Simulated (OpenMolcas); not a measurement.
## Nb³⁺: multiconfigurational calculation

System: Nb³⁺.
Method: state-averaged CASSCF, active space 2 electrons in the shell 4d, basis ANO-RCC-VQZP, DKH2 scalar Hamiltonian, spin-orbit coupling by RASSI with atomic mean-field integrals (OpenMolcas).

Input:
```
&GATEWAY
Coord
1

Nb 0.0 0.0 0.0
Basis=ANO-RCC-VQZP
Group=XYZ
NoMove
AngMom=0.0 0.0 0.0
AMFI
&SEWARD
&RASSCF
FileOrb=start.orb
Symmetry=1
Spin=3
nActEl=2 0 0
Inactive=9 9
Ras2=5 0
CIRoot=10 10 1
SDav=10
CIMx=300
Iter=120 100
PrWF=0.3
OrbListing=Nothing
MaxOrb=0
Atom
>>> COPY $Project.JobIph JOB001
&RASSCF
FileOrb=start.orb
Symmetry=1
Spin=1
nActEl=2 0 0
Inactive=9 9
Ras2=5 0
CIRoot=15 15 1
SDav=15
CIMx=300
Iter=120 100
PrWF=0.3
OrbListing=Nothing
MaxOrb=0
Atom
CIOnly
>>> COPY $Project.JobIph JOB002
&RASSI
NrOfJobIphs=2 10 15
1 2 3 4 5 6 7 8 9 10
1 2 3 4 5 6 7 8 9 10 11 12 13 14 15
IphNames
JOB001
JOB002
EJob
SpinOrbit
DIPRint=1.0
SOCoupling=1000.0
Subsets=2
MEES
Property=10
'ANGMOM' 1 'ANGMOM' 2 'ANGMOM' 3 'MLTPL  1' 1 'MLTPL  1' 2 'MLTPL  1' 3
'AMFI' 1 'AMFI' 2 'AMFI' 3 'MLTPL  2' 6
SOProperty=3
'ANGMOM' 1 'ANGMOM' 2 'ANGMOM' 3
```

The file start.orb holds starting orbitals from an earlier step. A driver script formed the levels outside the program, from RASSI's spin-orbit matrix and the active-space energies, averaged over the components of each term or state.

Hardware: 1 thread of Intel Xeon (Sapphire Rapids), 256 GiB of memory available, shared host.

Launched with:
```bash
OMP_NUM_THREADS=1 MOLCAS_MEM=2252 MOLCAS_PROJECT=a pymolcas a.inp > a.log  # once for each step of the input, in one work folder
```

Output (extracts):
```
--- SEWARD ---
Basis set label: NB.ANO-RCC...8S7P5D3F2G1H.

      Electronic valence basis set:
      ------------------
      Associated Effective Charge  41.000000 au
      Associated Actual Charge     41.000000 au
      Nuclear Model: Point charge

      Shell  nPrim  nBasis  Cartesian Spherical Contaminant
         s      21       8        X
         p      18       7        X
         d      13       5                 X
         f       6       3                 X
         g       4       2                 X
         h       2       1                 X
                  Relativistic Douglas-Kroll-Hess integrals:
                    - DKH order of Hamiltonian: 2
                    - DKH order of Properties : 0
                  Atomic mean-field integrals
--- RASSCF ---
Wave function specifications:
      -----------------------------

      Number of closed shell electrons          36
      Number of electrons in active shells       2
      Max number of holes in RAS1 space          0
      Max nr of electrons in RAS3 space          0
      Number of inactive orbitals               18
      Number of active orbitals                  5
      Number of secondary orbitals              81
      Spin quantum number                      1.0
      State symmetry                             1
Orbital specifications:
      -----------------------

      Symmetry species                           1   2
                                                ag  au
      Frozen orbitals                            0   0
      Inactive orbitals                          9   9
      Active orbitals                            5   0
      RAS1 orbitals                              0   0
      RAS2 orbitals                              5   0
      RAS3 orbitals                              0   0
      Secondary orbitals                        37  44
      Deleted orbitals                           0   0
      Number of basis functions                 51  53
      Number of CSFs                            10
      Number of root(s) required                10
      Iter CI   SX   CI       RASSCF       Energy    max ROT     max BLB   max BLB  Level Ln srch  Step   QN
          iter iter root      energy       change     param      element    value   shift minimum  type update
 Nr of preliminary CI iterations:   1
      Total energies have been shifted. Add                -3000.00 au
        1   1    2    0  -815.19298972    0.00E+00  -7.34E-08    9  17 1 -2.42E-07   0.00   0.00    SX    NO
        2   1    2    0  -815.19298972   -1.00E-11  -3.14E-08    9  17 1 -1.24E-07   0.00   0.00    SX    NO
        3   1    1    0  -815.19298972    5.46E-12   0.00E+00    9  18 1 -4.12E-08   0.00   0.00    SX    NO
        4   1    1    0  -815.19298972   -4.55E-12   0.00E+00    9  18 1 -4.12E-08   0.00   0.00    SX    NO
      Convergence after  4 iterations
        5   1    1    0  -815.19298972    6.37E-12   0.00E+00    9  18 1 -4.12E-08   0.00   0.00    SX    NO
      Natural orbitals and occupation numbers for root  1
      sym 1:   0.202080   0.797920   0.797920   0.202080  -0.000000
      Natural orbitals and occupation numbers for root  2
      sym 1:   0.643710   0.356290   0.000000   0.356290   0.643710
      Natural orbitals and occupation numbers for root  3
      sym 1:   0.933804  -0.000000   0.933804   0.066196   0.066196
::    RASSCF root number  1 Total energy:  -3815.20878027
::    RASSCF root number  2 Total energy:  -3815.20878027
::    RASSCF root number  3 Total energy:  -3815.20878027
::    RASSCF root number  4 Total energy:  -3815.20878027
::    RASSCF root number  5 Total energy:  -3815.20878027
::    RASSCF root number  6 Total energy:  -3815.20878027
::    RASSCF root number  7 Total energy:  -3815.20878027
::    RASSCF root number  8 Total energy:  -3815.15614512
::    RASSCF root number  9 Total energy:  -3815.15614512
::    RASSCF root number 10 Total energy:  -3815.15614512
--- RASSCF ---
Wave function specifications:
      -----------------------------

      Number of closed shell electrons          36
      Number of electrons in active shells       2
      Max number of holes in RAS1 space          0
      Max nr of electrons in RAS3 space          0
      Number of inactive orbitals               18
      Number of active orbitals                  5
      Number of secondary orbitals              81
      Spin quantum number                      0.0
      State symmetry                             1
Orbital specifications:
      -----------------------

      Symmetry species                           1   2
                                                ag  au
      Frozen orbitals                            0   0
      Inactive orbitals                          9   9
      Active orbitals                            5   0
      RAS1 orbitals                              0   0
      RAS2 orbitals                              5   0
      RAS3 orbitals                              0   0
      Secondary orbitals                        37  44
      Deleted orbitals                           0   0
      Number of basis functions                 51  53
      Number of CSFs                            15
      Number of root(s) required                15
      Iter CI   SX   CI       RASSCF       Energy    max ROT     max BLB   max BLB  Level Ln srch  Step   QN
          iter iter root      energy       change     param      element    value   shift minimum  type update
 Nr of preliminary CI iterations:   1
        1   1    0    0 -3815.13952693    0.00E+00   0.00E+00   10  19 1 -3.73E-03*  0.00   0.00    SX    NO
      Natural orbitals and occupation numbers for root  1
      sym 1:   0.054743   0.571429   0.255551   0.546849   0.571429
      Natural orbitals and occupation numbers for root  2
      sym 1:   0.571429   0.490174   0.571429   0.356318   0.010650
      Natural orbitals and occupation numbers for root  3
      sym 1:   0.571429   0.565190   0.571429   0.197400   0.094553
::    RASSCF root number  1 Total energy:  -3815.16295502
::    RASSCF root number  2 Total energy:  -3815.16295502
::    RASSCF root number  3 Total energy:  -3815.16295502
::    RASSCF root number  4 Total energy:  -3815.16295502
::    RASSCF root number  5 Total energy:  -3815.16295502
::    RASSCF root number  6 Total energy:  -3815.13839195
::    RASSCF root number  7 Total energy:  -3815.13839195
::    RASSCF root number  8 Total energy:  -3815.13839195
::    RASSCF root number  9 Total energy:  -3815.13839195
::    RASSCF root number 10 Total energy:  -3815.13839195
::    RASSCF root number 11 Total energy:  -3815.13839195
::    RASSCF root number 12 Total energy:  -3815.13839195
::    RASSCF root number 13 Total energy:  -3815.13839195
::    RASSCF root number 14 Total energy:  -3815.13839195
::    RASSCF root number 15 Total energy:  -3815.03260135
--- RASSI ---
SPIN-FREE ENERGIES:
  (Shifted by EMIN (a.u.) =      -3815.2087802658)

 SF State       Relative EMIN(au)   Rel lowest level(eV)    D:o, cm**(-1)      L_eff

     1             0.0000000000        0.0000000000              0.0000         3.0
     2             0.0000000000        0.0000000000              0.0000         3.0
     3             0.0000000000        0.0000000000              0.0000         3.0
     4             0.0000000000        0.0000000000              0.0000         3.0
     5             0.0000000000        0.0000000000              0.0000         3.0
     6             0.0000000000        0.0000000000              0.0000         3.0
     7             0.0000000000        0.0000000000              0.0000         3.0
    11             0.0458252474        1.2469685081          10057.4793         2.0
    12             0.0458252474        1.2469685081          10057.4793         2.0
    13             0.0458252474        1.2469685081          10057.4793         2.0
    14             0.0458252474        1.2469685081          10057.4793         2.0
    15             0.0458252474        1.2469685081          10057.4793         2.0
    10             0.0526351498        1.4322753900          11552.0801         1.0
     8             0.0526351498        1.4322753900          11552.0801         1.0
     9             0.0526351498        1.4322753900          11552.0801         1.0
    16             0.0703883173        1.9153636901          15448.4500         4.0
    17             0.0703883173        1.9153636901          15448.4500         4.0
    18             0.0703883173        1.9153636901          15448.4500         4.0
    19             0.0703883173        1.9153636901          15448.4500         4.0
    20             0.0703883173        1.9153636901          15448.4500         4.0
    21             0.0703883173        1.9153636901          15448.4500         4.0
    22             0.0703883173        1.9153636901          15448.4500         4.0
    23             0.0703883173        1.9153636901          15448.4500         4.0
    24             0.0703883173        1.9153636901          15448.4500         4.0
    25             0.1761789110        4.7940723955          38666.8015         0.0
     Dipole printing threshold changed to   1.00000000E+00
Eigenvalues of complex Hamiltonian:
   -----------------------------------
  (Shifted by EMIN (a.u.) =      -3815.2087802658)

 SO State       Relative EMIN(au)   Rel lowest level(eV)    D:o, cm**(-1)     J-value

     1            -0.0061427877        0.0000000000              0.0000         1.6
     2            -0.0061427877        0.0000000000              0.0000         1.4
     3            -0.0061427877        0.0000000000              0.0000         1.8
     4            -0.0061427877        0.0000000000              0.0000         1.3
     5            -0.0061427877        0.0000000000              0.0000         1.7
     6            -0.0014394689        0.1279838258           1032.2592         2.5
     7            -0.0014394689        0.1279838258           1032.2592         2.4
     8            -0.0014394689        0.1279838258           1032.2592         2.3
     9            -0.0014394689        0.1279838258           1032.2592         2.7
    10            -0.0014394689        0.1279838258           1032.2592         2.4
    11            -0.0014394689        0.1279838258           1032.2592         2.4
    12            -0.0014394689        0.1279838258           1032.2592         1.8
    13             0.0041931967        0.2812564645           2268.4864         3.5
    14             0.0041931967        0.2812564645           2268.4864         3.8
    15             0.0041931967        0.2812564645           2268.4864         2.9
    16             0.0041931967        0.2812564645           2268.4864         3.0
    17             0.0041931967        0.2812564645           2268.4864         2.9
    18             0.0041931967        0.2812564645           2268.4864         3.3
    19             0.0041931967        0.2812564645           2268.4864         3.5
    20             0.0041931967        0.2812564645           2268.4864         3.0
    21             0.0041931967        0.2812564645           2268.4864         2.8
    22             0.0444190540        1.3758578037          11097.0416         1.6
    23             0.0444190540        1.3758578037          11097.0416         1.5
    24             0.0444190540        1.3758578037          11097.0416         1.3
    25             0.0444190540        1.3758578037          11097.0416         1.8
    26             0.0444190540        1.3758578037          11097.0416         1.6
    27             0.0493640679        1.5104184875          12182.3467         0.0
    28             0.0511956809        1.5602592157          12584.3393         0.7
    29             0.0511956809        1.5602592157          12584.3393         1.0
    30             0.0511956809        1.5602592157          12584.3393         0.6
    31             0.0558657243        1.6873375718          13609.2953         1.1
    32             0.0558657243        1.6873375718          13609.2953         1.8
    33             0.0558657243        1.6873375718          13609.2953         1.3
    34             0.0558657243        1.6873375718          13609.2953         1.7
    35             0.0558657243        1.6873375718          13609.2953         1.8
    36             0.0705135272        2.0859245932          16824.1165         3.1
    37             0.0705135272        2.0859245932          16824.1165         3.3
    38             0.0705135272        2.0859245932          16824.1165         2.5
    39             0.0705135272        2.0859245932          16824.1165         2.8
    40             0.0705135272        2.0859245932          16824.1165         3.1
    41             0.0705135272        2.0859245932          16824.1165         3.4
Weights of the five most important spin-orbit-free states for each spin-orbit state.

 SO State  Total energy (au)           Spin-free states, spin, and weights
 -------------------------------------------------------------------------------------------------------
    1        -0.006143       7 1.0  0.2186    6 1.0  0.2044    3 1.0  0.1810    1 1.0  0.1330    4 1.0  0.1253
    2        -0.006143       5 1.0  0.2866    4 1.0  0.1852    2 1.0  0.1432    1 1.0  0.1328    6 1.0  0.1019
    3        -0.006143       7 1.0  0.3484    6 1.0  0.2705    4 1.0  0.1067    5 1.0  0.0961    2 1.0  0.0896
    4        -0.006143       2 1.0  0.2604    3 1.0  0.2404    1 1.0  0.1977    4 1.0  0.1496    5 1.0  0.0643
    5        -0.006143       1 1.0  0.2171    5 1.0  0.2081    3 1.0  0.1563    4 1.0  0.1422    2 1.0  0.1393
    6        -0.001439       6 1.0  0.4026    3 1.0  0.1416    5 1.0  0.1224    4 1.0  0.1207    1 1.0  0.1008
    7        -0.001439       5 1.0  0.3365    2 1.0  0.2664    4 1.0  0.1390    1 1.0  0.0785    3 1.0  0.0760
    8        -0.001439       3 1.0  0.3911    7 1.0  0.3316    5 1.0  0.0876    2 1.0  0.0730    1 1.0  0.0601
    9        -0.001439       7 1.0  0.2408    3 1.0  0.1818    2 1.0  0.1782    4 1.0  0.1568    1 1.0  0.1141
   10        -0.001439       1 1.0  0.2922    6 1.0  0.2376    7 1.0  0.1476    5 1.0  0.1193    4 1.0  0.0768
   11        -0.001439       4 1.0  0.2608    2 1.0  0.2447    6 1.0  0.1548    1 1.0  0.1167    7 1.0  0.1141
   12        -0.001439       1 1.0  0.2376    4 1.0  0.2084    5 1.0  0.1999    2 1.0  0.1297    3 1.0  0.0904
```

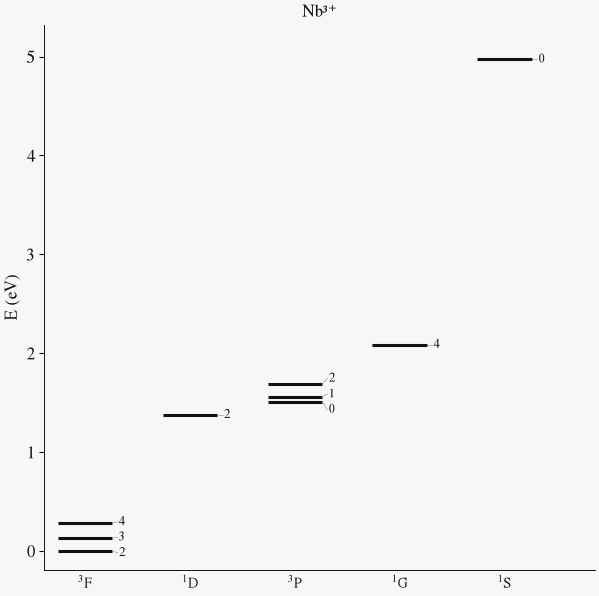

Level diagram of Nb IV (Nb³⁺). The lowest level is 4d² ³F₂. The first excited level, 4d² ³F₃, lies at 0.128 eV. The ground term spreads over 0.281 eV in the order J = 2, 3, 4, a normal multiplet. All levels drawn have even parity, so no electric dipole line joins them. The leading LS term holds 96 % of a level on average. The ground level has g = 0.668. Spin-orbit coupling puts the ground level 0.167 eV below the lowest spin-free term.

| Configuration | Level | E (eV) | LS purity (%) |
| --- | --- | --- | --- |
| 4d² | ³F₂ | 0 | 99 |
| 4d² | ³F₃ | 0.1280 | 100 |
| 4d² | ³F₄ | 0.2813 | 100 |
| 4d² | ¹D₂ | 1.376 | 84 |
| 4d² | ³P₀ | 1.510 | 100 |
| 4d² | ³P₁ | 1.560 | 100 |
| 4d² | ³P₂ | 1.687 | 84 |
| 4d² | ¹G₄ | 2.086 | 100 |
| 4d² | ¹S₀ | 4.972 | 100 |

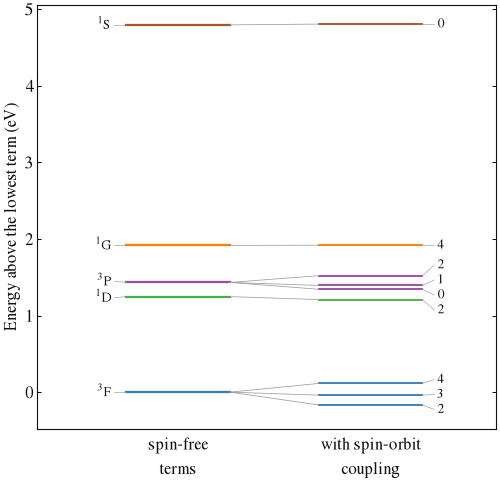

Terms of Nb IV (Nb³⁺) without and with spin-orbit coupling; numbers at the right are J. ³F (at 0) splits over 0.281 eV into J = 2, 3, 4 from the bottom up (normal); ¹D (at 1.25 eV) gives the one level J = 2; ³P (at 1.43 eV) splits over 0.177 eV into J = 0, 1, 2 from the bottom up (normal); ¹G (at 1.92 eV) gives the one level J = 4; ¹S (at 4.79 eV) gives the one level J = 0. The ground level lies 0.167 eV below the lowest term.

Results in brief:

```
                                 quantity                value
                                  outcome            converged
                             lowest level              4d² ³F₂
                      first excited level  4d² ³F₃, 1,032 cm⁻¹
      energy of the lowest spin-free term  −3815.20878 hartree
    energy of the lowest spin-orbit level  −3815.21492 hartree
largest spread among components of a term             0.0 cm⁻¹
                                wall time                 12 s
```

Remarks:

Without dynamic correlation the splittings between terms come out too large, often by 20 to 50 %. Limits: only configurations of the active space are included.
